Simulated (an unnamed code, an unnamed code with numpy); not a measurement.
# AlN: the band gap under zero-point and thermal motion, part 5 of 6

Aim: by how much do lattice vibrations shift the gap of AlN at 0 K and on heating?

unnamed code; DFT LDA, scalar-relativistic, plane waves, PAW.

So far. Step 18 (Displaced supercell, sign -1): The run ends at a pressure of -3.66 GPa.

The database entry behind the starting cell differs from later determinations by our own check (inner coordinate u about 0.002 short), so it need not match the best structure at ambient conditions.

### Step 21. The crystal at rest, 128 atoms

System of this step: AlN. The cell holds 128 atoms: 64 Al and 64 N. Its edges and angles: a = 12.452 Å, b = 12.452 Å, c = 9.962 Å, α = 90.0°, β = 90.0°, γ = 120.0°. It derives from AlN, repeated 4×4×2.

input.yaml

```yaml
crystal:
  lattice:
    - [12.4519998108, -1.0e-10, 0.0]
    - [-6.2259999053, 10.7837481641, 0.0]
    - [0.0, 0.0, 9.962]
  atoms:
    - { symbol: Al, position: [0.0833333333, 0.1666666667, 0.9995334753] }
    - { symbol: Al, position: [0.3333333333, 0.1666666667, 0.9995334753] }
    - { symbol: Al, position: [0.5833333333, 0.1666666667, 0.9995334753] }
    - { symbol: Al, position: [0.8333333333, 0.1666666667, 0.9995334753] }
    - { symbol: Al, position: [0.0833333333, 0.4166666667, 0.9995334753] }
    - { symbol: Al, position: [0.3333333333, 0.4166666667, 0.9995334753] }
    - { symbol: Al, position: [0.5833333333, 0.4166666667, 0.9995334753] }
    - { symbol: Al, position: [0.8333333333, 0.4166666667, 0.9995334753] }
    - { symbol: Al, position: [0.0833333333, 0.6666666667, 0.9995334753] }
    - { symbol: Al, position: [0.3333333333, 0.6666666667, 0.9995334753] }
    - { symbol: Al, position: [0.5833333333, 0.6666666667, 0.9995334753] }
    - { symbol: Al, position: [0.8333333333, 0.6666666667, 0.9995334753] }
    - { symbol: Al, position: [0.0833333333, 0.9166666667, 0.9995334753] }
    - { symbol: Al, position: [0.3333333333, 0.9166666667, 0.9995334753] }
    - { symbol: Al, position: [0.5833333333, 0.9166666667, 0.9995334753] }
    - { symbol: Al, position: [0.8333333333, 0.9166666667, 0.9995334753] }
    - { symbol: Al, position: [0.0833333333, 0.1666666667, 0.4995334753] }
    - { symbol: Al, position: [0.3333333333, 0.1666666667, 0.4995334753] }
    - { symbol: Al, position: [0.5833333333, 0.1666666667, 0.4995334753] }
    - { symbol: Al, position: [0.8333333333, 0.1666666667, 0.4995334753] }
    - { symbol: Al, position: [0.0833333333, 0.4166666667, 0.4995334753] }
    - { symbol: Al, position: [0.3333333333, 0.4166666667, 0.4995334753] }
    - { symbol: Al, position: [0.5833333333, 0.4166666667, 0.4995334753] }
    - { symbol: Al, position: [0.8333333333, 0.4166666667, 0.4995334753] }
    - { symbol: Al, position: [0.0833333333, 0.6666666667, 0.4995334753] }
    - { symbol: Al, position: [0.3333333333, 0.6666666667, 0.4995334753] }
    - { symbol: Al, position: [0.5833333333, 0.6666666667, 0.4995334753] }
    - { symbol: Al, position: [0.8333333333, 0.6666666667, 0.4995334753] }
    - { symbol: Al, position: [0.0833333333, 0.9166666667, 0.4995334753] }
    - { symbol: Al, position: [0.3333333333, 0.9166666667, 0.4995334753] }
    - { symbol: Al, position: [0.5833333333, 0.9166666667, 0.4995334753] }
    - { symbol: Al, position: [0.8333333333, 0.9166666667, 0.4995334753] }
    - { symbol: Al, position: [0.1666666667, 0.0833333333, 0.2495334753] }
    - { symbol: Al, position: [0.4166666667, 0.0833333333, 0.2495334753] }
    - { symbol: Al, position: [0.6666666667, 0.0833333333, 0.2495334753] }
    - { symbol: Al, position: [0.9166666667, 0.0833333333, 0.2495334753] }
    - { symbol: Al, position: [0.1666666667, 0.3333333333, 0.2495334753] }
    - { symbol: Al, position: [0.4166666667, 0.3333333333, 0.2495334753] }
    - { symbol: Al, position: [0.6666666667, 0.3333333333, 0.2495334753] }
    - { symbol: Al, position: [0.9166666667, 0.3333333333, 0.2495334753] }
    - { symbol: Al, position: [0.1666666667, 0.5833333333, 0.2495334753] }
    - { symbol: Al, position: [0.4166666667, 0.5833333333, 0.2495334753] }
    - { symbol: Al, position: [0.6666666667, 0.5833333333, 0.2495334753] }
    - { symbol: Al, position: [0.9166666667, 0.5833333333, 0.2495334753] }
    - { symbol: Al, position: [0.1666666667, 0.8333333333, 0.2495334753] }
    - { symbol: Al, position: [0.4166666667, 0.8333333333, 0.2495334753] }
    - { symbol: Al, position: [0.6666666667, 0.8333333333, 0.2495334753] }
    - { symbol: Al, position: [0.9166666667, 0.8333333333, 0.2495334753] }
    - { symbol: Al, position: [0.1666666667, 0.0833333333, 0.7495334753] }
    - { symbol: Al, position: [0.4166666667, 0.0833333333, 0.7495334753] }
    - { symbol: Al, position: [0.6666666667, 0.0833333333, 0.7495334753] }
    - { symbol: Al, position: [0.9166666667, 0.0833333333, 0.7495334753] }
    - { symbol: Al, position: [0.1666666667, 0.3333333333, 0.7495334753] }
    - { symbol: Al, position: [0.4166666667, 0.3333333333, 0.7495334753] }
    - { symbol: Al, position: [0.6666666667, 0.3333333333, 0.7495334753] }
    - { symbol: Al, position: [0.9166666667, 0.3333333333, 0.7495334753] }
    - { symbol: Al, position: [0.1666666667, 0.5833333333, 0.7495334753] }
    - { symbol: Al, position: [0.4166666667, 0.5833333333, 0.7495334753] }
    - { symbol: Al, position: [0.6666666667, 0.5833333333, 0.7495334753] }
    - { symbol: Al, position: [0.9166666667, 0.5833333333, 0.7495334753] }
    - { symbol: Al, position: [0.1666666667, 0.8333333333, 0.7495334753] }
    - { symbol: Al, position: [0.4166666667, 0.8333333333, 0.7495334753] }
    - { symbol: Al, position: [0.6666666667, 0.8333333333, 0.7495334753] }
    - { symbol: Al, position: [0.9166666667, 0.8333333333, 0.7495334753] }
    - { symbol: "N", position: [0.0833333333, 0.1666666667, 0.1904665247] }
    - { symbol: "N", position: [0.3333333333, 0.1666666667, 0.1904665247] }
    - { symbol: "N", position: [0.5833333333, 0.1666666667, 0.1904665247] }
    - { symbol: "N", position: [0.8333333333, 0.1666666667, 0.1904665247] }
    - { symbol: "N", position: [0.0833333333, 0.4166666667, 0.1904665247] }
    - { symbol: "N", position: [0.3333333333, 0.4166666667, 0.1904665247] }
    - { symbol: "N", position: [0.5833333333, 0.4166666667, 0.1904665247] }
    - { symbol: "N", position: [0.8333333333, 0.4166666667, 0.1904665247] }
    - { symbol: "N", position: [0.0833333333, 0.6666666667, 0.1904665247] }
    - { symbol: "N", position: [0.3333333333, 0.6666666667, 0.1904665247] }
    - { symbol: "N", position: [0.5833333333, 0.6666666667, 0.1904665247] }
    - { symbol: "N", position: [0.8333333333, 0.6666666667, 0.1904665247] }
    - { symbol: "N", position: [0.0833333333, 0.9166666667, 0.1904665247] }
    - { symbol: "N", position: [0.3333333333, 0.9166666667, 0.1904665247] }
    - { symbol: "N", position: [0.5833333333, 0.9166666667, 0.1904665247] }
    - { symbol: "N", position: [0.8333333333, 0.9166666667, 0.1904665247] }
    - { symbol: "N", position: [0.0833333333, 0.1666666667, 0.6904665247] }
    - { symbol: "N", position: [0.3333333333, 0.1666666667, 0.6904665247] }
    - { symbol: "N", position: [0.5833333333, 0.1666666667, 0.6904665247] }
    - { symbol: "N", position: [0.8333333333, 0.1666666667, 0.6904665247] }
    - { symbol: "N", position: [0.0833333333, 0.4166666667, 0.6904665247] }
    - { symbol: "N", position: [0.3333333333, 0.4166666667, 0.6904665247] }
    - { symbol: "N", position: [0.5833333333, 0.4166666667, 0.6904665247] }
    - { symbol: "N", position: [0.8333333333, 0.4166666667, 0.6904665247] }
    - { symbol: "N", position: [0.0833333333, 0.6666666667, 0.6904665247] }
    - { symbol: "N", position: [0.3333333333, 0.6666666667, 0.6904665247] }
    - { symbol: "N", position: [0.5833333333, 0.6666666667, 0.6904665247] }
    - { symbol: "N", position: [0.8333333333, 0.6666666667, 0.6904665247] }
    - { symbol: "N", position: [0.0833333333, 0.9166666667, 0.6904665247] }
    - { symbol: "N", position: [0.3333333333, 0.9166666667, 0.6904665247] }
    - { symbol: "N", position: [0.5833333333, 0.9166666667, 0.6904665247] }
    - { symbol: "N", position: [0.8333333333, 0.9166666667, 0.6904665247] }
    - { symbol: "N", position: [0.1666666667, 0.0833333333, 0.4404665247] }
    - { symbol: "N", position: [0.4166666667, 0.0833333333, 0.4404665247] }
    - { symbol: "N", position: [0.6666666667, 0.0833333333, 0.4404665247] }
    - { symbol: "N", position: [0.9166666667, 0.0833333333, 0.4404665247] }
    - { symbol: "N", position: [0.1666666667, 0.3333333333, 0.4404665247] }
    - { symbol: "N", position: [0.4166666667, 0.3333333333, 0.4404665247] }
    - { symbol: "N", position: [0.6666666667, 0.3333333333, 0.4404665247] }
    - { symbol: "N", position: [0.9166666667, 0.3333333333, 0.4404665247] }
    - { symbol: "N", position: [0.1666666667, 0.5833333333, 0.4404665247] }
    - { symbol: "N", position: [0.4166666667, 0.5833333333, 0.4404665247] }
    - { symbol: "N", position: [0.6666666667, 0.5833333333, 0.4404665247] }
    - { symbol: "N", position: [0.9166666667, 0.5833333333, 0.4404665247] }
    - { symbol: "N", position: [0.1666666667, 0.8333333333, 0.4404665247] }
    - { symbol: "N", position: [0.4166666667, 0.8333333333, 0.4404665247] }
    - { symbol: "N", position: [0.6666666667, 0.8333333333, 0.4404665247] }
    - { symbol: "N", position: [0.9166666667, 0.8333333333, 0.4404665247] }
    - { symbol: "N", position: [0.1666666667, 0.0833333333, 0.9404665247] }
    - { symbol: "N", position: [0.4166666667, 0.0833333333, 0.9404665247] }
    - { symbol: "N", position: [0.6666666667, 0.0833333333, 0.9404665247] }
    - { symbol: "N", position: [0.9166666667, 0.0833333333, 0.9404665247] }
    - { symbol: "N", position: [0.1666666667, 0.3333333333, 0.9404665247] }
    - { symbol: "N", position: [0.4166666667, 0.3333333333, 0.9404665247] }
    - { symbol: "N", position: [0.6666666667, 0.3333333333, 0.9404665247] }
    - { symbol: "N", position: [0.9166666667, 0.3333333333, 0.9404665247] }
    - { symbol: "N", position: [0.1666666667, 0.5833333333, 0.9404665247] }
    - { symbol: "N", position: [0.4166666667, 0.5833333333, 0.9404665247] }
    - { symbol: "N", position: [0.6666666667, 0.5833333333, 0.9404665247] }
    - { symbol: "N", position: [0.9166666667, 0.5833333333, 0.9404665247] }
    - { symbol: "N", position: [0.1666666667, 0.8333333333, 0.9404665247] }
    - { symbol: "N", position: [0.4166666667, 0.8333333333, 0.9404665247] }
    - { symbol: "N", position: [0.6666666667, 0.8333333333, 0.9404665247] }
    - { symbol: "N", position: [0.9166666667, 0.8333333333, 0.9404665247] }
kpoints:
  mp_grid: { grid: [2, 2, 2] }
hamiltonian:
  xc: lda
scf:
  occupations: { method: gaussian, width: 0.01 }
  n_extra_bands: 32
output:
  stress: true
  eigenvalues: true
  eigenstates: { kpoints: [[0.0, 0.0, 0.0], [0.0, 0.0, 0.0]] }
```

Run with:

```bash
$ dft run input.yaml --threads 8 --pin off --max-ram 16384MiB --backend cpu --events-out ev --progress --plain --runs-dir out
```

Numbers of over 12 decimals in the logs are rounded to 6 here.

The program printed:

```text
[...]
Crystal: 128 atoms, lattice volume = 1337.690 Å³
Basis set: ecut = 420 eV, 26085 PW (Γ)
Bands: 288, of which v1, the nominal top of the filled ones, is band 256 counted from 1 (255 counted from 0)
Symmetry: 384 space group operations
[...]
k-points: 4 of 8
[...]
--- Band table (eV) ---
  k-point 0: bands = [... 252 lower, 6.4285, 6.6311, 6.6311, 6.8523, 11.0631, 12.0500, 12.0500, 12.0500, ... 28 higher]
  k-point 1: bands = [... 252 lower, 6.5302, 6.5302, 6.5302, 6.5302, 11.8078, 11.8078, 11.8078, 11.8078, ... 28 higher]
  k-point 2: bands = [... 252 lower, 6.5935, 6.5935, 6.7594, 6.7594, 11.8757, 11.8757, 11.9187, 11.9187, ... 28 higher]
  k-point 3: bands = [... 252 lower, 6.4545, 6.4545, 6.4545, 6.4545, 12.1575, 12.1575, 12.1575, 12.1575, ... 28 higher]
[key lines of the parts left out:]
SCF converged after 7 iterations
Free energy (F): -56950.388921 eV
Fermi energy:    8.957657 eV
P = ⅓ Tr σ = -4.6894 GPa (-46.894 kbar)
```

It took 61 s on 8 threads of Arm Neoverse V2, shared host; peak memory 8.1 GiB.

From the run's Fermi level; bands 1 to 256 are filled. Levels at the listed points:

```csv
k1,k2,k3,band 254 (eV),band 255 (eV),band 256 (eV),band 257 (eV),band 258 (eV),band 259 (eV)
0,0,0,-2.327,-2.327,-2.105,2.105,3.092,3.092
0,0,0,-2.327,-2.327,-2.105,2.105,3.092,3.092
```

The run ends at a pressure of -4.69 GPa.

### Step 22. The gap's renormalisation, supercell 4×4×2, supercell k mesh 2×2×2

This step: DFT LDA, scalar-relativistic, plane waves, PAW (unnamed code with numpy post-processing).

This step gave:

| Item | Value |
| --- | --- |
| gap at rest | 4.211 eV |
| atoms | 128 |
| zero point renormalisation | -206.2 meV |
| Fröhlich term left out | -157.9 meV at 0 K: isotropic Froehlich term of the waves longer than the supercell, not in the shifts above |

Fixed cell; edges from the mean electrostatic potential; means over the degenerate sets; no Froehlich term for waves longer than the supercell. Renormalisation, by row:

```csv
T (K),pairs of lines,gap shift (meV),standard error (meV),valence edge (meV),conduction edge (meV),potential energy (meV/atom),harmonic value (meV/atom),pressure change (GPa)
0,2,-206.2,9.7,100.9,-105.3,47.76,47.62,1.2
300,2,-250.4,8.3,117,-133.4,57.94,57.86,1.3
600,2,-373.4,9.6,167.6,-205.7,87.64,87.64,1.82
```

### Step 23. Another volume, V/V0 0.985

A slightly different volume, for the modes' and the gap's change with it.

This step: DFT LDA, scalar-relativistic, plane waves, PAW (unnamed code).

System of this step: AlN. The structure is hexagonal, space group P6_3mc (No. 186). The conventional cell has a = 3.097 Å, b = 3.097 Å, c = 4.956 Å, α = 90.00°, β = 90.00°, γ = 120.00°. Al has 4 N at 1.88 to 1.89 Å nearest. N has 4 Al at 1.88 to 1.89 Å nearest. Farther neighbours and most contacts between anions are not listed.

input.yaml

```yaml
crystal:
  lattice:
    - [3.0973564728, 0.0, 0.0]
    - [-1.5486782364, 2.68238939, 0.0]
    - [0.0, 0.0, 4.9559694268]
  atoms:
    - { symbol: Al, position: [0.3333333333, 0.6666666667, -0.0009330494] }
    - { symbol: Al, position: [0.6666666667, 0.3333333333, 0.4990669506] }
    - { symbol: "N", position: [0.3333333333, 0.6666666667, 0.3809330494] }
    - { symbol: "N", position: [0.6666666667, 0.3333333333, 0.8809330494] }
kpoints:
  mp_grid: { grid: [12, 12, 6] }
hamiltonian:
  xc: lda
scf:
  occupations: { method: fixed }
output:
  forces: true
  stress: true
  eigenvalues: true
relax:
  adjacent_minimum: "off"
  f_tol: 0.001
  max_steps: 60
  cell: { stress_tol: 0.01, fix: [volume] }
```

The program printed:

```text
[...]
Crystal: 4 atoms, lattice volume = 41.176 Å³
Basis set: ecut = 420 eV, 785 PW (Γ)
Bands: 12, of which v1, the nominal top of the filled ones, is band 8 counted from 1 (7 counted from 0)
Symmetry: 12 space group operations
[...]
k-points: 76 of 864 (time reversal used)
[...]
cell:  # Å, volume = 41.1758 Å³
    - [3.096543, 0, 1.2153716222495188e-19]
    - [-1.548271, 2.681685, 0]
    - [1.9446727088042883e-19, 0, 4.958574]
  atoms:
    - { symbol: Al, position: [0.333333, 0.666667, -0.000910612] }
    - { symbol: Al, position: [0.666667, 0.333333, 0.499089] }
    - { symbol: N, position: [0.333333, 0.666667, 0.380911] }
    - { symbol: N, position: [0.666667, 0.333333, 0.880911] }
[key lines of the parts left out:]
SCF converged after 4 iterations
Free energy (F): -1779.712412 eV
Fermi energy:    7.009958 eV
P = ⅓ Tr σ = -1.6826 GPa (-16.826 kbar)
```

The job ended after 2.9 s (8 threads; peak memory 0.4 GiB; 20 s of CPU time).

Little changed from the start: no atom moved by 0.005 Å and no cell edge by 0.1 %.

This step gave:

- free energy: -1779.7124 eV
- pressure: -1.683 GPa
- energy per atom: -444.9281 eV
- volume per atom: 10.29 Å³/atom
- gap on the ground-state mesh: 4.348 eV
- direct gap on the ground-state mesh: 4.348 eV

### Step 24. Band edges at this volume, V/V0 0.985

input.yaml

```yaml
crystal:
  lattice:
    - [3.0965429573, 0.0, 0.0]
    - [-1.5482714787, 2.681684865, 0.0]
    - [0.0, 0.0, 4.9585738068]
  atoms:
    - { symbol: Al, position: [0.3333333333, 0.6666666667, -0.0009106121] }
    - { symbol: Al, position: [0.6666666667, 0.3333333333, 0.4990893879] }
    - { symbol: "N", position: [0.3333333333, 0.6666666667, 0.3809106121] }
    - { symbol: "N", position: [0.6666666667, 0.3333333333, 0.8809106121] }
kpoints:
  mp_grid: { grid: [12, 12, 6] }
hamiltonian:
  xc: lda
scf:
  occupations: { method: gaussian, width: 0.01 }
  n_extra_bands: 10
output:
  eigenvalues: true
  eigenstates: { kpoints: [[0.0, 0.0, 0.0], [0.0, 0.0, 0.0]] }
checkpoint:
  read: start.run
  write: ck
  compress: false
  write_wavefunctions: false
  write_every: 100000
```

The program printed:

```text
[...]
Crystal: 4 atoms, lattice volume = 41.176 Å³
Basis set: ecut = 420 eV, 785 PW (Γ)
Bands: 18, of which v1, the nominal top of the filled ones, is band 8 counted from 1 (7 counted from 0)
Symmetry: 12 space group operations
[...]
k-points: 76 of 864 (time reversal used)
[...]
SCF iter   6: F=-1779.712412 eV  HF=-1779.712412 eV  |F-HF|=4.55e-13  |Δ(HF+E_count)|=  2.27e-13  Δρ=7.69e-11  dr2=1.43e-18  ethr=1.00e-12  ⟨swp⟩=1.0  Hψ=3040  notcnv=0
SCF 1 converged in 6 iterations: F = -1779.712412 eV  dr2 = 1.43e-18
[...]
SCF converged after 6 iterations
Free energy (F): -1779.712412 eV
[...]
Internal energy: -1779.712412 eV  (E = F + TS)
E sigma→0 (E₀):  -1779.712412 eV
Fermi energy:    9.183819 eV
[...]
--- Band table (eV; the first three rows and the last of 76) ---
  k-point 0: bands = [... 4 lower, 6.1349, 6.7900, 6.7900, 7.0100, 11.3577, 13.6845, 17.6001, 18.0723, ... 6 higher]
  k-point 1: bands = [... 4 lower, 6.1758, 6.4125, 6.7432, 6.7432, 11.8369, 13.7579, 17.4218, 18.0412, ... 6 higher]
  k-point 2: bands = [... 4 lower, 6.2906, 6.2906, 6.6182, 6.6182, 12.7675, 13.8412, 17.1289, 18.0913, ... 6 higher]
  k-point 75: bands = [... 4 lower, 3.0605, 3.0605, 6.2062, 6.2062, 14.3454, 14.3454, 14.7981, 14.7981, ... 6 higher]
```

The job ended after 0.93 s (8 threads; peak memory 0.38 GiB).

From the run's Fermi level; bands 1 to 8 are filled. Levels at the listed points:

```csv
k1,k2,k3,band 6 (eV),band 7 (eV),band 8 (eV),band 9 (eV),band 10 (eV),band 11 (eV)
0,0,0,-2.394,-2.394,-2.174,2.174,4.501,8.416
0,0,0,-2.394,-2.394,-2.174,2.174,4.501,8.416
```

### Step 25. Phonons, k-mesh 12×12×6, q mesh 4×4×2 (run 2)

input.yaml, the sections that differ from step 24:

```yaml
scf:
  occupations: { method: fixed }
output:
  eigenvalues: true
phonons:
  method: dfpt
  qmesh: [4, 4, 2]
  temperatures: { t_max: 1000, t_step: 50 }
  qpath:
    path:
      - [[0.0, 0.0, 0.0], [0.5, 0.0, 0.0], [0.33333333, 0.33333333, 0.0], [0.0, 0.0, 0.0], [0.0, 0.0, 0.5], [0.5, 0.0, 0.5], [0.33333333, 0.33333333, 0.5], [0.0, 0.0, 0.5]]
      - [[0.5, 0.0, 0.5], [0.5, 0.0, 0.0]]
      - [[0.33333333, 0.33333333, 0.5], [0.33333333, 0.33333333, 0.0]]
    npoints: 10
# crystal, kpoints, hamiltonian: as in step 24
# checkpoint: removed
```

The program printed:

```text
[...]
Crystal: 4 atoms, lattice volume = 41.176 Å³
Basis set: ecut = 420 eV, 785 PW (Γ), exchange–correlation on 48×48×72 points (8 copies of the dense FFT grid, shifted against one another)
Bands: 12, of which v1, the nominal top of the filled ones, is band 8 counted from 1 (7 counted from 0)
Symmetry: 12 space group operations
k-points: 76 of 864 (time reversal used)
[...]
ω (cm⁻¹)  modes    IR ((D/Å)²/amu)
[...]
optical modes at Γ + LO–TO along q̂ = [0.0000, 0.0000, 1.0000]:
      ω (cm⁻¹)  modes    IR ((D/Å)²/amu)
[...]
657.59      2             0.0000
        669.96      2            63.9300
        722.82      1             0.0000
        883.23      1            36.1351
--- Phonons (arbitrary-q DFPT): 8 irreducible q on the 4×4×2 mesh ---
[...]
interpolated dispersion: 94 rows × 12 modes
[...]
[key lines of the parts left out:]
SCF converged after 7 iterations
Free energy (F): -1779.712414 eV
Fermi energy:    7.009958 eV
```

It took 1.8 min on 8 threads; peak memory 1.4 GiB.

LO-TO term included. Phonon branches along the path, in cm⁻¹:

```csv
point,branch 1,branch 2,branch 3,branch 4,branch 9,branch 10,branch 11,branch 12
Γ,0,0,0,240,658,670,723,908
M,225,305,342,404,672,673,728,748
K,358,358,362,451,698,698,700,733
Γ,0,0,0,240,658,670,723,908
A,175,175,175,175,663,663,826,826
L,269,269,297,297,670,670,726,726
H,247,247,415,415,696,696,720,720
A,175,175,175,175,663,663,826,826
jump to L,269,269,297,297,670,670,726,726
M,225,305,342,404,672,673,728,748
jump to H,247,247,415,415,696,696,720,720
K,358,358,362,451,698,698,700,733
```

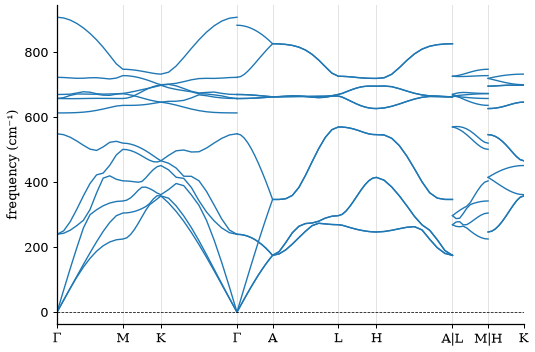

Phonon branches along the path.

On this path the spectrum ends at 908 cm⁻¹ (at Γ). No branch goes imaginary on this path.

(Continued in part 6 of 6.)

[Launcher and loader lines and one remark on files are left out of these logs.]

[Logs are printed without paths, hosts, clocks, repeated set-up lines and the standing remarks that a program may print on its own settings, such as how far it seeks lower states.]

[Hosts, paths, dates, database ids (printed as entryN), source tags and the programs' standing remarks are cut or masked in the printed files.]
